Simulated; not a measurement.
# C₄H₇NO: a few dozen steps of dynamics

What does C₄H₇NO do in its first 50 fs with a Nosé-Hoover thermostat, with the temperature set to 700 K?

Computed with an electronic-structure code, Gaussian basis. Level: BLYP/def2-SVP.

**1. The relaxed structure**

The geometry comes from an earlier relaxation with PBE0-D4 in a triple-zeta def2 set; it is a stationary point, not always the lowest conformer.

SMILES `CCOCC#N`, 13 atoms, charge 0, spin multiplicity 1.

Atoms are counted from 1 here; the program's logs count them from 0.

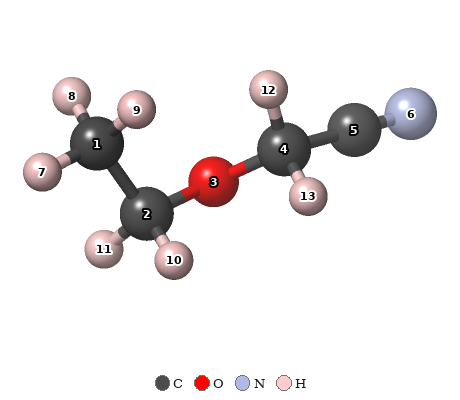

The geometry (carbon dark grey, oxygen red, nitrogen light blue, hydrogen pink); atoms are numbered from 1 in the order of the file.

Geometry (Å):

```
C    -0.2602   -1.6526    0.5521
C     0.6072   -0.8904   -0.4267
O     0.0073    0.2941   -0.9185
C    -0.0666    1.3118    0.0340
C    -0.5122    2.5435   -0.6093
N    -0.8628    3.5289   -1.0830
H     0.2172   -2.6024    0.8040
H    -1.2364   -1.8657    0.1121
H    -0.4119   -1.1078    1.4866
H     1.5811   -0.6489    0.0239
H     0.7960   -1.4951   -1.3153
H    -0.7730    1.0819    0.8435
H     0.9142    1.5025    0.4966
```

**2. Dynamics**

Contents of in.yaml:

```yaml
crystal:
  periodic: [false, false, false]
  atoms:
    - {symbol: C, position_ang: [-0.260213, -1.652579, 0.552072]}
    - {symbol: C, position_ang: [0.607247, -0.890381, -0.426706]}
    - {symbol: O, position_ang: [0.007335, 0.294121, -0.918469]}
    - {symbol: C, position_ang: [-0.066551, 1.311824, 0.034025]}
    - {symbol: C, position_ang: [-0.512207, 2.543475, -0.609278]}
    - {symbol: N, position_ang: [-0.862785, 3.528934, -1.083025]}
    - {symbol: H, position_ang: [0.217195, -2.602367, 0.803997]}
    - {symbol: H, position_ang: [-1.236421, -1.865685, 0.112115]}
    - {symbol: H, position_ang: [-0.411932, -1.107799, 1.486599]}
    - {symbol: H, position_ang: [1.581138, -0.648890, 0.023906]}
    - {symbol: H, position_ang: [0.796002, -1.495082, -1.315278]}
    - {symbol: H, position_ang: [-0.772980, 1.081931, 0.843467]}
    - {symbol: H, position_ang: [0.914173, 1.502498, 0.496563]}
basis:
  gaussian: {orbitals: def2-SVP}
hamiltonian: {xc: {name: BLYP}}
md: {timestep: 1 fs, n_steps: 50, ensemble: nvt_nose_hoover, temperature: 700, initial_velocities: maxwell_boltzmann, seed: 486}
```

Started as:

```console
dft run in.yaml --threads 4 --pin off --events-out ev --progress --plain --max-ram 10444MiB
```

Standard output (excerpt; [...] marks lines left out):

```text
Functional definition: BLYP
  name "BLYP"
  cite "Becke, Phys. Rev. A 38, 3098 (1988) doi:10.1103/PhysRevA.38.3098"
  cite "Lee, Yang & Parr, Phys. Rev. B 37, 785 (1988) doi:10.1103/PhysRevB.37.785"
[...]
1353 factors; their error is unknown
[...]
mean field -7789.15864520 eV, -286.2463005298 hartree, gradient 2.3e-5 eV, S^2 0.000000; 0 other end points of the search recorded, 0 dependent functions left out
[...]
reference -7789.15896103 eV, -286.2463121362 hartree; 23, 23 occupied and 96, 96 virtual orbitals, 1353 factors
md step     0: t =     0.00 fs  T =   700.0 K  F+E_penalty+E_count = -7789.15864520 eV  E_kin = 0.995302 eV  conserved = -7788.16334321 eV  (31 SCF iters)
[...]
md step    12: t =    12.00 fs  T =   534.2 K  F+E_penalty+E_count = -7788.91459046 eV  E_kin = 0.759604 eV  conserved = -7788.15780732 eV  (32 SCF iters)
[...]
md step    24: t =    24.00 fs  T =   497.4 K  F+E_penalty+E_count = -7788.84530835 eV  E_kin = 0.707206 eV  conserved = -7788.15098375 eV  (33 SCF iters)
[...]
md step    36: t =    36.00 fs  T =   530.8 K  F+E_penalty+E_count = -7788.87940754 eV  E_kin = 0.754666 eV  conserved = -7788.15606623 eV  (32 SCF iters)
[...]
md step    48: t =    48.00 fs  T =   510.2 K  F+E_penalty+E_count = -7788.83414321 eV  E_kin = 0.725416 eV  conserved = -7788.16103325 eV  (33 SCF iters)
[...]
md step    49: t =    49.00 fs  T =   487.0 K  F+E_penalty+E_count = -7788.79565801 eV  E_kin = 0.692384 eV  conserved = -7788.15830535 eV  (33 SCF iters)
[...]
md step    50: t =    50.00 fs  T =   410.3 K  F+E_penalty+E_count = -7788.67742301 eV  E_kin = 0.583356 eV  conserved = -7788.15159833 eV  (31 SCF iters)
Total energy: -7788.67774718 eV, -286.2286278536 hartree
Atom 0 at    -0.279945    -2.028794     0.369733 Å, force     0.446768    -1.346469    -1.060607 eV/Å
Atom 1 at     0.659306    -0.932105    -0.260775 Å, force    -1.272341     0.756240    -0.127384 eV/Å
Atom 2 at    -0.184114     0.250447    -0.651620 Å, force    -0.305771     0.098899     0.078162 eV/Å
Atom 3 at     0.156320     1.512975    -0.042325 Å, force     1.642176    -0.719232     0.117983 eV/Å
Atom 4 at    -0.468365     2.733325    -0.656876 Å, force    -0.799309     0.177670    -0.936188 eV/Å
Atom 5 at    -0.978127     3.651271    -1.214673 Å, force     0.896469    -1.405363     1.052150 eV/Å
Atom 6 at     0.322465    -2.956817     0.695377 Å, force    -0.347455     1.168976    -0.008999 eV/Å
Atom 7 at    -1.056970    -2.533228    -0.340123 Å, force     0.959331     1.249596     0.619672 eV/Å
Atom 8 at    -0.807537    -1.582498     1.220471 Å, force    -0.202700    -0.092129     0.359968 eV/Å
Atom 9 at     1.420410    -0.562108     0.523712 Å, force    -0.418005    -0.729751    -1.111974 eV/Å
Atom 10 at     1.045801    -1.269879    -1.272312 Å, force     0.427404     0.076907     1.041099 eV/Å
Atom 11 at    -0.066359     1.471534     1.068453 Å, force     0.109796     0.359878    -0.471939 eV/Å
Atom 12 at     1.307567     1.611801    -0.177846 Å, force    -1.136362     0.404780     0.448057 eV/Å
Dipole moment:     0.483565    -0.671903     0.468191 e Å
```

Run time: 58 s. Hardware: 4 threads of Arm Neoverse V2, shared host.

**3. The trajectory**

One row in 4; energies are counted from the first frame:

```
time (fs)  T (K)  potential (meV)  conserved (meV)  C1–C2 (Å)
      0.0    700              0.0             0.00      1.514
      4.0    422            404.0             8.76      1.557
      8.0    326            547.1            14.22      1.593
     12.0    534            244.1             5.54      1.614
     16.0    366            491.3            11.15      1.594
     20.0    435            394.0             9.74      1.549
     24.0    497            313.3            12.36      1.495
     28.0    409            443.2            11.76      1.460
     32.0    529            273.2             6.17      1.487
     36.0    531            279.2             7.28      1.548
     40.0    253            689.8            16.66      1.601
     44.0    400            476.5             6.19      1.627
     48.0    510            324.5             2.31      1.602
```

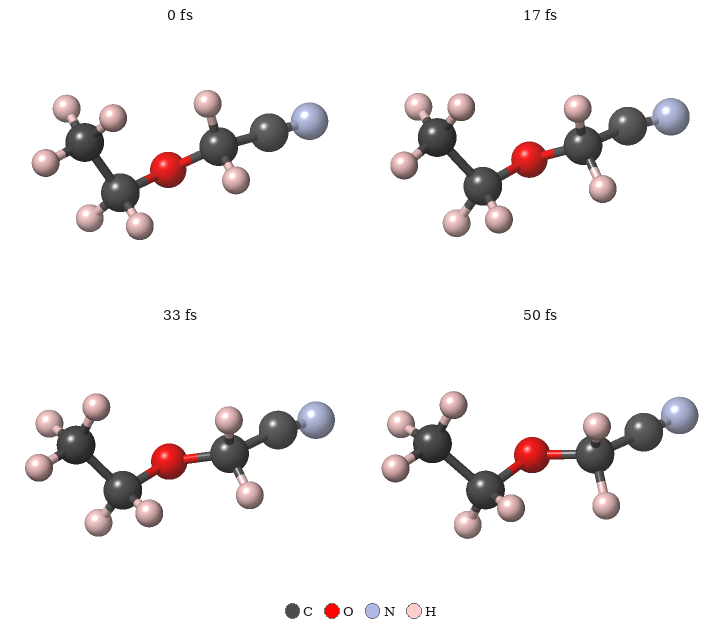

Four frames; sticks are those of the first frame.

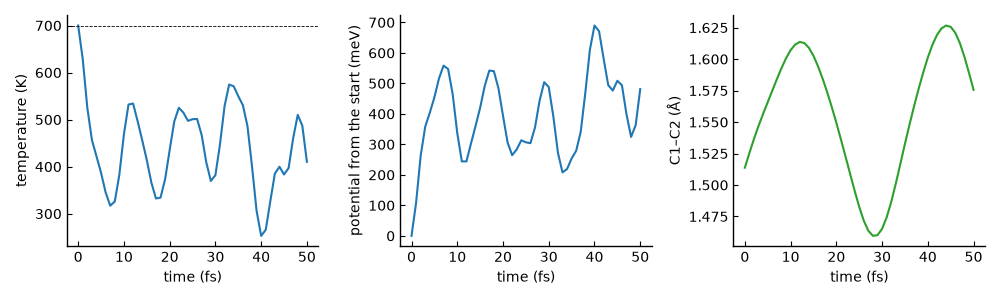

Temperature (the set value dashed), potential energy and the bond that swings most.

Positions (Å) and forces (eV/Å) at 50.0 fs:

```xyz
13

C    -0.280   -2.029    0.370    0.447   -1.346   -1.061
C     0.659   -0.932   -0.261   -1.272    0.756   -0.127
O    -0.184    0.250   -0.652   -0.306    0.099    0.078
C     0.156    1.513   -0.042    1.642   -0.719    0.118
C    -0.468    2.733   -0.657   -0.799    0.178   -0.936
N    -0.978    3.651   -1.215    0.896   -1.405    1.052
H     0.322   -2.957    0.695   -0.347    1.169   -0.009
H    -1.057   -2.533   -0.340    0.959    1.250    0.620
H    -0.808   -1.582    1.220   -0.203   -0.092    0.360
H     1.420   -0.562    0.524   -0.418   -0.730   -1.112
H     1.046   -1.270   -1.272    0.427    0.077    1.041
H    -0.066    1.472    1.068    0.110    0.360   -0.472
H     1.308    1.612   -0.178   -1.136    0.405    0.448
```

**4. Outcome**

| quantity | value |
| --- | --- |
| length | 50 steps of 1.0 fs |
| temperature, first and last frame | 700, 410 K |
| temperature, second half | mean 435 K, from 253 to 575 K |
| swing of the potential | 690 meV |
| largest change of the conserved energy | 16.66 meV |
| range of C1–C2 | 1.460 to 1.627 Å |

In words: The temperature starts at 700 K and ranges from 253 to 700 K; in so small a system it swings widely. The conserved energy moves by 16.66 meV, 2.4 % of the potential's swing, so the step is short enough for this stretch. C1–C2 swings most, by 0.17 Å; no bond breaks. A run of 50 fs gives no averages.
